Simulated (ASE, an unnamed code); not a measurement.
# A ladder of settings on fluorite-type SrCl2, displaced supercell (96 atoms)

One fixed geometry of fluorite-type SrCl2, displaced supercell (96 atoms) is solved on a ladder of settings. A setting counts as converged where the r.m.s. difference of forces stays under 1 % of the r.m.s. force.

Main program and level: unnamed code; Kohn-Sham DFT, PBE, PAW (set soft_2), plane waves.

### Step 1. Set-up

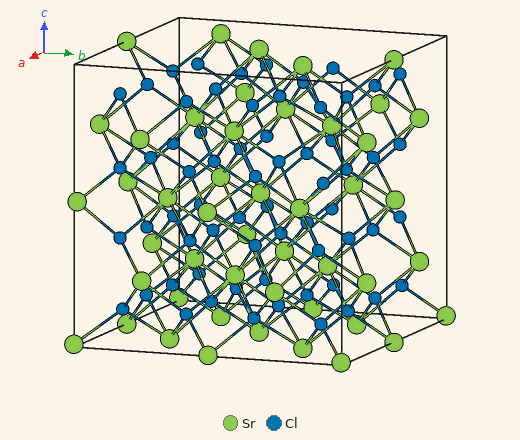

Start, viewed slightly off an axis; strontium green, chlorine blue. Some periodic images of atoms are drawn too.

The cell holds 96 atoms: 32 Sr and 64 Cl. Cell: a = 13.953 Å, b = 13.953 Å, c = 13.953 Å, α = 90.0°, β = 90.0°, γ = 90.0°. It derives from SrCl2 (fluorite-type), repeated 2×2×2. Fluorite-type SrCl2 (a = 6.977 Å), 2 x 2 x 2 conventional cells; every coordinate displaced by a Gaussian of 0.07 Å.

What the set-up can't give: Sampling is at Γ alone, for a cell whose shortest periodic width is 14 Å.

### Step 2. Plane-wave single point

The first run fixes the reference, at a cutoff of 420 eV.

The input, input.yaml:

```yaml
crystal:
  lattice:
    - [13.9534, 0.0, 0.0]
    - [0.0, 13.9534, 0.0]
    - [0.0, 0.0, 13.9534]
  atoms:
    - { symbol: Sr, position: [0.99823, 0.99743, 0.00942] }
    - { symbol: Cl, position: [0.1294, 0.12488, 0.12343] }
    - { symbol: Cl, position: [0.37375, 0.37198, 0.37901] }
    - { symbol: Sr, position: [0.99779, 0.25078, 0.24923] }
    - { symbol: Cl, position: [0.11442, 0.37374, 0.37589] }
    - { symbol: Cl, position: [0.37865, 0.12354, 0.12502] }
    - { symbol: Sr, position: [0.26058, 0.00088, 0.24487] }
    - { symbol: Cl, position: [0.37072, 0.12458, 0.36856] }
    - { symbol: Cl, position: [0.12817, 0.37392, 0.11905] }
    - { symbol: Sr, position: [0.25436, 0.25563, 0.00126] }
    - { symbol: Cl, position: [0.37949, 0.3624, 0.1277] }
    - { symbol: Cl, position: [0.12911, 0.12987, 0.36839] }
    - { symbol: Sr, position: [0.99489, 0.00823, 0.51404] }
    - { symbol: Cl, position: [0.12518, 0.12873, 0.62316] }
    - { symbol: Cl, position: [0.37452, 0.37908, 0.88924] }
    - { symbol: Sr, position: [0.00088, 0.2459, 0.75079] }
    - { symbol: Cl, position: [0.11612, 0.37161, 0.87602] }
    - { symbol: Cl, position: [0.3713, 0.12332, 0.62484] }
    - { symbol: Sr, position: [0.24616, 0.99492, 0.74948] }
    - { symbol: Cl, position: [0.37061, 0.12112, 0.88046] }
    - { symbol: Cl, position: [0.12864, 0.37788, 0.62626] }
    - { symbol: Sr, position: [0.25225, 0.25342, 0.49339] }
    - { symbol: Cl, position: [0.37518, 0.37549, 0.62349] }
    - { symbol: Cl, position: [0.1235, 0.11741, 0.8639] }
    - { symbol: Sr, position: [0.99816, 0.49931, 0.00304] }
    - { symbol: Cl, position: [0.12479, 0.62611, 0.11607] }
    - { symbol: Cl, position: [0.37552, 0.87189, 0.36813] }
    - { symbol: Sr, position: [0.9936, 0.74699, 0.24149] }
    - { symbol: Cl, position: [0.13425, 0.87819, 0.37406] }
    - { symbol: Cl, position: [0.37808, 0.62648, 0.12208] }
    - { symbol: Sr, position: [0.24854, 0.49107, 0.2468] }
    - { symbol: Cl, position: [0.37656, 0.62642, 0.37705] }
    - { symbol: Cl, position: [0.12528, 0.88242, 0.13058] }
    - { symbol: Sr, position: [0.25092, 0.76227, 0.00457] }
    - { symbol: Cl, position: [0.37134, 0.87755, 0.1262] }
    - { symbol: Cl, position: [0.13269, 0.62334, 0.38632] }
    - { symbol: Sr, position: [0.99516, 0.49503, 0.50781] }
    - { symbol: Cl, position: [0.13676, 0.62486, 0.6282] }
    - { symbol: Cl, position: [0.36817, 0.87681, 0.87732] }
    - { symbol: Sr, position: [0.00958, 0.7547, 0.74536] }
    - { symbol: Cl, position: [0.12006, 0.87284, 0.87681] }
    - { symbol: Cl, position: [0.37367, 0.62411, 0.62174] }
    - { symbol: Sr, position: [0.24704, 0.49483, 0.74943] }
    - { symbol: Cl, position: [0.37167, 0.61044, 0.8727] }
    - { symbol: Cl, position: [0.11892, 0.87258, 0.62808] }
    - { symbol: Sr, position: [0.2506, 0.74946, 0.49797] }
    - { symbol: Cl, position: [0.37851, 0.87472, 0.62473] }
    - { symbol: Cl, position: [0.11873, 0.62177, 0.88127] }
    - { symbol: Sr, position: [0.49956, 0.99943, 0.99842] }
    - { symbol: Cl, position: [0.62724, 0.12276, 0.13074] }
    - { symbol: Cl, position: [0.87647, 0.38374, 0.38126] }
    - { symbol: Sr, position: [0.49836, 0.25265, 0.24543] }
    - { symbol: Cl, position: [0.62364, 0.37115, 0.37522] }
    - { symbol: Cl, position: [0.87269, 0.13092, 0.12188] }
    - { symbol: Sr, position: [0.74761, 0.99435, 0.24885] }
    - { symbol: Cl, position: [0.87547, 0.12179, 0.3735] }
    - { symbol: Cl, position: [0.62882, 0.3674, 0.1246] }
    - { symbol: Sr, position: [0.75329, 0.25932, 0.00522] }
    - { symbol: Cl, position: [0.87249, 0.36829, 0.11949] }
    - { symbol: Cl, position: [0.62131, 0.12269, 0.36973] }
    - { symbol: Sr, position: [0.48333, 0.99745, 0.4996] }
    - { symbol: Cl, position: [0.62148, 0.1372, 0.61646] }
    - { symbol: Cl, position: [0.87409, 0.36994, 0.87146] }
    - { symbol: Sr, position: [0.49635, 0.25297, 0.74635] }
    - { symbol: Cl, position: [0.62573, 0.38155, 0.87606] }
    - { symbol: Cl, position: [0.88203, 0.12462, 0.62289] }
    - { symbol: Sr, position: [0.75404, 0.99785, 0.74777] }
    - { symbol: Cl, position: [0.87873, 0.12351, 0.88385] }
    - { symbol: Cl, position: [0.63216, 0.37883, 0.62095] }
    - { symbol: Sr, position: [0.74, 0.2473, 0.5013] }
    - { symbol: Cl, position: [0.86764, 0.37752, 0.62328] }
    - { symbol: Cl, position: [0.62189, 0.12422, 0.87449] }
    - { symbol: Sr, position: [0.49984, 0.49471, 0.00244] }
    - { symbol: Cl, position: [0.62151, 0.61518, 0.12371] }
    - { symbol: Cl, position: [0.87462, 0.86425, 0.3773] }
    - { symbol: Sr, position: [0.49714, 0.74995, 0.25322] }
    - { symbol: Cl, position: [0.62569, 0.88045, 0.38029] }
    - { symbol: Cl, position: [0.87123, 0.62146, 0.12184] }
    [... 12 atom lines left out ...]
    - { symbol: Sr, position: [0.74444, 0.49737, 0.75383] }
    - { symbol: Cl, position: [0.87352, 0.61679, 0.87436] }
    - { symbol: Cl, position: [0.62579, 0.87026, 0.62422] }
    - { symbol: Sr, position: [0.75527, 0.74688, 0.49857] }
    - { symbol: Cl, position: [0.87131, 0.88111, 0.61532] }
    - { symbol: Cl, position: [0.62885, 0.62266, 0.86702] }
kpoints:
  mp_grid: { grid: [1, 1, 1] }
hamiltonian:
  xc: pbe
scf:
  occupations: { method: fixed }
output:
  forces: true
  stress: true
  populations: true
  dos:
    method: { smearing: { sigma: 0.15 } }
    de: 0.1
    projected: { site_lists: { Cl: [Cl], Sr: [Sr] } }
  eigenvalues: true
  write_density: true
  write_potential: true
  volumetric_format: npy
  elf: true
```

Started as:

```sh
$ dft run input.yaml --threads 4 --pin off --max-ram 8192MiB --backend cpu --events-out ev --progress --plain --runs-dir out
```

Numbers of over 12 decimals in the logs are rounded to 6 here.

The program printed:

```text
Engine: dft, aarch64-unknown-linux-gnu
Pseudopotentials: kind: paw
Pseudopotential: Sr, paw, valence charge 10, recommended cutoff 420 eV (normal), Sr.paw
Pseudopotential: Cl, paw, valence charge 7, recommended cutoff 420 eV (normal), Cl.paw
[... 5 lines on functional and potentials left out ...]
Crystal: 96 atoms, lattice volume = 2716.690 Å³
Basis set: ecut = 420 eV, 52923 PW (Γ), exchange–correlation on 192×192×192 points (8 copies of the dense FFT grid, shifted against one another)
Bands: 480, of which v1, the nominal top of the filled ones, is band 384 counted from 1 (383 counted from 0)
Symmetry: 1 space group operations
Space group: P1 (ITA 1), of the structure as read, at distance tolerance 1.4e-4 Å
k-points: 1
[... 5 lines on functional and potentials left out ...]
Initial density: superposition of atomic densities (neutral atoms: chi_scale 0, normalization atom), corrected by the library's trained network
Initial wavefunctions: pseudopotential atomic-orbital guess
Functional: x = pbe(κ = 0.804, μ = 0.219515), c = pbe(β = 0.066725)
SCF iter   1: F=—  HF=-182740.213784 eV  |F-HF|=—  |Δ(HF+E_count)|=         —  Δρ=4.63e-4  dr2=1.72e-2  ethr=1.77e-3  ⟨swp⟩=6.0  Hψ=2049  notcnv=0  defer=92
preconditioner: auto → Resta (q_TF=auto, 2.210 Å⁻¹)  ε∞=2.8  [insulator: Δε(μ)=4.952 eV  Ē_g=14.071 eV  n_scr=484 (ndim 8)  ℏωp=18.9 eV  f_vac=0.090  ε∞_Penn≈2.8]
SCF iter   2: F=—  HF=-182740.228052 eV  |F-HF|=—  |Δ(HF+E_count)|=   1.43e-2  Δρ=2.38e-4  dr2=3.54e-3  ethr=2.24e-6  ⟨swp⟩=5.0  Hψ=1266  notcnv=0  defer=94
SCF iter   3: F=—  HF=-182740.229206 eV  |F-HF|=—  |Δ(HF+E_count)|=   1.15e-3  Δρ=8.70e-5  dr2=3.66e-4  ethr=4.61e-7  ⟨swp⟩=4.0  Hψ=668  notcnv=0  defer=94
SCF iter   4: F=—  HF=-182740.229479 eV  |F-HF|=—  |Δ(HF+E_count)|=   2.73e-4  Δρ=2.57e-5  dr2=2.82e-5  ethr=4.77e-8  ⟨swp⟩=2.0  Hψ=646  notcnv=0  defer=94
SCF iter   5: F=—  HF=-182740.232873 eV  |F-HF|=—  |Δ(HF+E_count)|=   3.39e-3  Δρ=7.54e-6  dr2=2.10e-6  ethr=3.67e-9  ⟨swp⟩=2.0  Hψ=855  notcnv=0  defer=94
SCF iter   6: F=—  HF=-182740.232875 eV  |F-HF|=—  |Δ(HF+E_count)|=   2.53e-6  Δρ=1.89e-6  dr2=1.38e-7  ethr=2.74e-10  ⟨swp⟩=2.0  Hψ=727  notcnv=0  defer=94
SCF iter   7: F=-182740.232875 eV  HF=-182740.232875 eV  |F-HF|=9.43e-9  |Δ(HF+E_count)|=   1.64e-7  Δρ=5.17e-7  dr2=9.44e-9  ethr=1.30e-11  ⟨swp⟩=30.0  Hψ=5734  notcnv=0
SCF 1 converged in 7 iterations: F = -182740.232875 eV  dr2 = 9.44e-9
  greatest PAW one-centre occupation: 0.987 electrons in one spin orbital (limit 2), on the Sr atom at site 90 (counted from 0), in its partial waves of l = 0
SCF converged after 7 iterations
Free energy (F): -182740.232875 eV
Harris-Foulkes:  -182740.232875 eV  (|F-HF|=9.43e-9)
Internal energy: -182740.232875 eV  (E = F + TS)
E sigma→0 (E₀):  -182740.232875 eV
Fermi energy:    3.394008 eV
--- Per-component energies (eV) ---
  E_band       = -4700.015987
  E_kinetic    = 18210.683404
  E_local      = -38049.902712  (includes V_loc(G=0)·N_el)
  E_nonlocal   = 8283.725427
  E_hartree    = 10512.015524
  E_xc         = -12454.899191
  E_vxc        = -13062.645010  (∫ρ·V_xc dr)
  E_paw        = -128428.200941  (= ΣΔE_a)
  E_vpaw       = -1105.913393  (= ΣTr[D̂ρ^β])
  E_aug_tail   = 0.005715  (compensation charges beyond the density's cutoff)
  E_ewald      = -40813.660101
  E_smearing   = -0.000000  (= −TS)
  E_closure    = -0.000000  (closes the sum)
  Σ components = -182740.232875   (vs F -182740.232875, Δ=0.00e0)
--- Forces (eV/Å), atoms counted from 1 ---
  atom   1  Sr     0.16304974     0.41129097    -0.42392581
  atom   2  Cl    -0.07904895     0.15058695    -0.12952666
  atom   3  Cl     0.02110927     0.24581322    -0.31100873
  atom   4  Sr     0.03624295    -0.22722066     0.09999930
  atom   5  Cl     0.37252822     0.12916128    -0.13656403
  atom   6  Cl     0.05461944     0.02314126    -0.16020709
  atom   7  Sr    -0.71915613     0.16169501     0.30441471
  atom   8  Cl     0.24123891     0.06313537     0.29821395
  atom   9  Cl    -0.09707170     0.09412274     0.30985444
  atom  10  Sr    -0.37222906    -0.56360654    -0.20652940
  atom  11  Cl    -0.24187922     0.65818287     0.03721942
  atom  12  Cl    -0.14672128    -0.08526750     0.15871832
  atom  13  Sr     0.62400305    -0.37854349    -1.13260948
  atom  14  Cl     0.18109605    -0.07007133    -0.11452396
[...]
atom  95  Cl     0.00371673    -0.16467181     0.52512626
  atom  96  Cl    -0.42348847     0.39654729     0.57732098
  max |Σ_I F_I| component: 1.77e-5 eV/Å
--- Stress (GPa, compression-positive) ---
        1.507463       0.068224      -0.019275
        0.068224       1.505579       0.033321
       -0.019275       0.033321       1.525801
  P = ⅓ Tr σ = 1.5129 GPa (15.129 kbar)
--- Band table (eV) ---
  k-point 0: bands = ["-30.1374", "-30.1346", "-30.0201", "-29.9736", [... 464 levels ...], "10.3089", "10.3174", "10.3202", "10.3321", "10.3466", "10.3588", "10.3617", "10.3801", "10.3886", "10.4101", "10.4318", "10.5523"]
--- Löwdin populations: 96 sites ---
  site symbol       q [e]
     0     Sr      8.3481
     1     Cl      7.7319
     2     Cl      7.7281
[...]
95     Cl      7.7298
  spilling = 0.008028 (of n_electrons = 768.000000)
```

Run time: 51 s. Hardware: 4 threads of Arm Neoverse V2, shared host; peak memory 3.4 GiB.

The run gave:

```yaml
free_energy: -182740.2329 eV
free_energy_per_atom: -1903.5441 eV/atom
scf_cycles: 7
pressure: 1.513 GPa
r_m_s_force_component: 0.3036 eV/Å
longest_force: 1.347 eV/Å
fermi_energy: 3.394 eV
spacing_of_highest_filled_and_lowest_empty_level: 4.995 eV
spilling_of_the_projection: 0.008028
```

The r.m.s. force component of 0.30 eV/Å and the pressure of 1.5 GPa set the scale for the differences below.

### Step 3. Cutoff 500 eV

The basis is enlarged, to see how much basis error the reference still holds. It goes from 420 to 500 eV.

input.yaml, the sections that differ from step 2:

```yaml
output:
  forces: true
  stress: true
  populations: intrinsic
  dos:
    method: { smearing: { sigma: 0.08 } }
    de: 0.1
    projected: { site_lists: { Cl: [Cl], Sr: [Sr] } }
  eigenvalues: true
basis:
  ecutwfc: "500 eV"
# crystal, kpoints, hamiltonian, scf: as in step 2
```

The program printed:

```text
[...]
Crystal: 96 atoms, lattice volume = 2716.690 Å³
Basis set: ecut = 500 eV, 68891 PW (Γ), exchange–correlation on 216×216×216 points (8 copies of the dense FFT grid, shifted against one another)
Bands: 480, of which v1, the nominal top of the filled ones, is band 384 counted from 1 (383 counted from 0)
Symmetry: 1 space group operations
[...]
k-points: 1
[...]
SCF iter   1: F=—  HF=-182740.214534 eV  |F-HF|=—  |Δ(HF+E_count)|=         —  Δρ=4.67e-4  dr2=1.72e-2  ethr=1.77e-3  ⟨swp⟩=6.0  Hψ=2049  notcnv=0  defer=92
[...]
SCF iter   6: F=—  HF=-182740.238105 eV  |F-HF|=—  |Δ(HF+E_count)|=   2.42e-6  Δρ=1.94e-6  dr2=1.39e-7  ethr=2.71e-10  ⟨swp⟩=2.0  Hψ=772  notcnv=0  defer=94
SCF iter   7: F=-182740.238105 eV  HF=-182740.238105 eV  |F-HF|=8.56e-9  |Δ(HF+E_count)|=   1.65e-7  Δρ=5.17e-7  dr2=9.62e-9  ethr=1.30e-11  ⟨swp⟩=24.0  Hψ=3970  notcnv=0
SCF 1 converged in 7 iterations: F = -182740.238105 eV  dr2 = 9.62e-9
[...]
SCF converged after 7 iterations
Free energy (F): -182740.238105 eV
[...]
Internal energy: -182740.238105 eV  (E = F + TS)
E sigma→0 (E₀):  -182740.238105 eV
Fermi energy:    3.393982 eV
[...]
Σ components = -182740.238105   (vs F -182740.238105, Δ=0.00e0)
--- Forces (eV/Å), atoms counted from 1 ---
  atom   1  Sr     0.16303072     0.41124175    -0.42385673
  atom   2  Cl    -0.07904701     0.15058586    -0.12952698
  atom   3  Cl     0.02109012     0.24579487    -0.31099214
  atom   4  Sr     0.03624557    -0.22721117     0.09998991
[...]
atom  96  Cl    -0.42345824     0.39653238     0.57730779
  max |Σ_I F_I| component: 7.97e-6 eV/Å
--- Stress (GPa, compression-positive) ---
        1.507095       0.068210      -0.019262
        0.068210       1.505208       0.033315
       -0.019262       0.033315       1.525446
  P = ⅓ Tr σ = 1.5126 GPa (15.126 kbar)
--- Band table (eV) ---
[...]
--- intrinsic populations: 96 sites ---
  site symbol       q [e]
     0     Sr      8.3490
     1     Cl      7.8256
     2     Cl      7.8232
[...]
95     Cl      7.8289
  spilling = 0.000000 (of n_electrons = 768.000000)
```

Run time: 61 s. Hardware: 4 threads; peak memory 4.3 GiB.

Forces differ from the reference by 0.028 meV/Å r.m.s., 0.0092 % of their size, well within a tolerance of 1 %; the energy by -0.054 meV/atom.

### Step 4. Cutoff 350 eV

The basis is cut, and this run measures the price in accuracy. It goes from 420 to 350 eV.

input.yaml, the sections that differ from step 3:

```yaml
output:
  forces: true
  stress: true
  populations: true
  dos:
    method: { smearing: { sigma: 0.15 } }
    de: 0.1
    projected: { site_lists: { Cl: [Cl], Sr: [Sr] } }
  eigenvalues: true
basis:
  ecutwfc: "350 eV"
# crystal, kpoints, hamiltonian, scf: as in step 3
```

The program printed:

```text
Warning: basis.ecutwfc = 350 eV is below the records' recommended 420 eV, and the density's cutoff is lower with it unless basis.ecutrho_ratio is high enough to keep the records' density cutoff: compare with a run at a higher cutoff
[...]
Crystal: 96 atoms, lattice volume = 2716.690 Å³
Basis set: ecut = 350 eV, 40483 PW (Γ), exchange–correlation on 180×180×180 points (8 copies of the dense FFT grid, shifted against one another)
Bands: 480, of which v1, the nominal top of the filled ones, is band 384 counted from 1 (383 counted from 0)
Symmetry: 1 space group operations
[...]
k-points: 1
[...]
SCF iter   1: F=—  HF=-182740.156985 eV  |F-HF|=—  |Δ(HF+E_count)|=         —  Δρ=5.15e-4  dr2=1.74e-2  ethr=1.77e-3  ⟨swp⟩=6.0  Hψ=2048  notcnv=0  defer=93
[...]
SCF iter   6: F=—  HF=-182740.166932 eV  |F-HF|=—  |Δ(HF+E_count)|=   2.66e-6  Δρ=1.97e-6  dr2=1.52e-7  ethr=2.78e-10  ⟨swp⟩=2.0  Hψ=644  notcnv=0  defer=94
SCF iter   7: F=-182740.166932 eV  HF=-182740.166932 eV  |F-HF|=9.40e-9  |Δ(HF+E_count)|=   1.76e-7  Δρ=5.42e-7  dr2=1.00e-8  ethr=1.30e-11  ⟨swp⟩=22.0  Hψ=4102  notcnv=0
SCF 1 converged in 7 iterations: F = -182740.166932 eV  dr2 = 1.00e-8
[...]
SCF converged after 7 iterations
Free energy (F): -182740.166932 eV
[...]
Internal energy: -182740.166932 eV  (E = F + TS)
E sigma→0 (E₀):  -182740.166932 eV
Fermi energy:    3.394223 eV
[...]
Σ components = -182740.166932   (vs F -182740.166932, Δ=0.00e0)
--- Forces (eV/Å), atoms counted from 1 ---
  atom   1  Sr     0.16338198     0.41166236    -0.42439914
  atom   2  Cl    -0.07911056     0.15072208    -0.12950966
  atom   3  Cl     0.02138029     0.24614623    -0.31138280
  atom   4  Sr     0.03620209    -0.22718506     0.09979278
[...]
atom  96  Cl    -0.42404979     0.39684794     0.57771349
  max |Σ_I F_I| component: 5.87e-6 eV/Å
--- Stress (GPa, compression-positive) ---
        1.508950       0.068313      -0.019137
        0.068313       1.507039       0.033450
       -0.019137       0.033450       1.527348
  P = ⅓ Tr σ = 1.5144 GPa (15.144 kbar)
--- Band table (eV) ---
[...]
--- Löwdin populations: 96 sites ---
  site symbol       q [e]
     0     Sr      8.3481
     1     Cl      7.7319
     2     Cl      7.7281
[...]
95     Cl      7.7298
  spilling = 0.008027 (of n_electrons = 768.000000)
```

It took 36 s on 4 threads; peak memory 2.8 GiB; 2.4 min of CPU time.

The program notes that the cutoff lies under the one recommended for these potentials.

Forces differ from the reference by 0.33 meV/Å r.m.s., 0.11 % of their size, well within a tolerance of 1 %; the energy by +0.69 meV/atom.

### Step 5. Functional r2SCAN (500 eV)

The meta-GGA r2SCAN uses the kinetic energy density as well as the density and its gradient. Besides, the cutoff goes from 420 to 500 eV.

This step: Kohn-Sham DFT, r2SCAN, PAW (set soft_2), plane waves (unnamed code).

input.yaml, the sections that differ from step 4:

```yaml
hamiltonian:
  xc: r2scan
output:
  forces: true
  stress: true
  populations: intrinsic
  dos:
    method: { smearing: { sigma: 0.1 } }
    de: 0.1
    projected: { site_lists: { Cl: [Cl], Sr: [Sr] } }
  eigenvalues: true
# crystal, kpoints, scf: as in step 4
# basis: removed
```

The program printed:

```text
[...]
Crystal: 96 atoms, lattice volume = 2716.690 Å³
Basis set: ecut = 500 eV, 68891 PW (Γ), exchange–correlation on 432×432×432 points (64 copies of the dense FFT grid, shifted against one another)
Bands: 480, of which v1, the nominal top of the filled ones, is band 384 counted from 1 (383 counted from 0)
Symmetry: 1 space group operations
[...]
k-points: 1
[...]
SCF iter   1: F=—  HF=-183378.282833 eV  |F-HF|=—  |Δ(HF+E_count)|=         —  Δρ=3.94e-3  dr2=2.50e-1  dr2_τ=2.74e-1  ethr=1.77e-3  ⟨swp⟩=6.0  Hψ=2108  notcnv=0  defer=93
[...]
SCF iter   6: F=—  HF=-183379.806115 eV  |F-HF|=—  |Δ(HF+E_count)|=   5.18e-3  Δρ=6.51e-6  dr2=1.37e-6  dr2_τ=6.38e-7  ethr=1.97e-9  ⟨swp⟩=2.0  Hψ=864  notcnv=0  defer=94
SCF iter   7: F=-183379.806116 eV  HF=-183379.806116 eV  |F-HF|=6.96e-8  |Δ(HF+E_count)|=   2.40e-7  Δρ=1.57e-6  dr2=9.66e-8  dr2_τ=2.55e-8  ethr=1.30e-11  ⟨swp⟩=24.0  Hψ=4535  notcnv=0
SCF 1 converged in 7 iterations: F = -183379.806116 eV  dr2 = 9.66e-8
[...]
SCF converged after 7 iterations
Free energy (F): -183379.806116 eV
[...]
Internal energy: -183379.806116 eV  (E = F + TS)
E sigma→0 (E₀):  -183379.806116 eV
Fermi energy:    3.032595 eV
[...]
Σ components = -183379.806116   (vs F -183379.806116, Δ=0.00e0)
--- Forces (eV/Å), atoms counted from 1 ---
  atom   1  Sr     0.17841744     0.43147245    -0.45604489
  atom   2  Cl    -0.08068932     0.15998478    -0.13659760
  atom   3  Cl     0.02954896     0.25949618    -0.32996619
  atom   4  Sr     0.03606000    -0.22945738     0.09454096
[...]
atom  96  Cl    -0.45277863     0.41502147     0.61290075
  max |Σ_I F_I| component: 2.68e-4 eV/Å
--- Stress (GPa, compression-positive) ---
        0.828139       0.072175      -0.018664
        0.072175       0.826426       0.036747
       -0.018664       0.036747       0.851474
  P = ⅓ Tr σ = 0.8353 GPa (8.353 kbar)
--- Band table (eV) ---
[...]
--- intrinsic populations: 96 sites ---
  site symbol       q [e]
     0     Sr      8.3362
     1     Cl      7.8324
     2     Cl      7.8297
[...]
95     Cl      7.8357
  spilling = -0.000000 (of n_electrons = 768.000000)
```

The job ended after 1.8 min (4 threads; peak memory 7.3 GiB).

The program notes that it cut back its work space to fit the memory limit.

Forces differ from the reference by 20 meV/Å r.m.s., 6.7 % of their size; the pressure by -0.68 GPa and the gap by +0.59 eV. It took 1.8 min and 7 cycles; the reference's time can't be set against it, since the two runs asked for unlike analyses.

(Part 1 of 2 ends here.)

[Logs are printed without paths, hosts, clocks, repeated set-up lines and the standing remarks that a program may print on its own settings, such as how far it seeks lower states.]

[Hosts, paths, dates, database ids (printed as entryN), source tags and the programs' standing remarks are cut or masked in the printed files.]
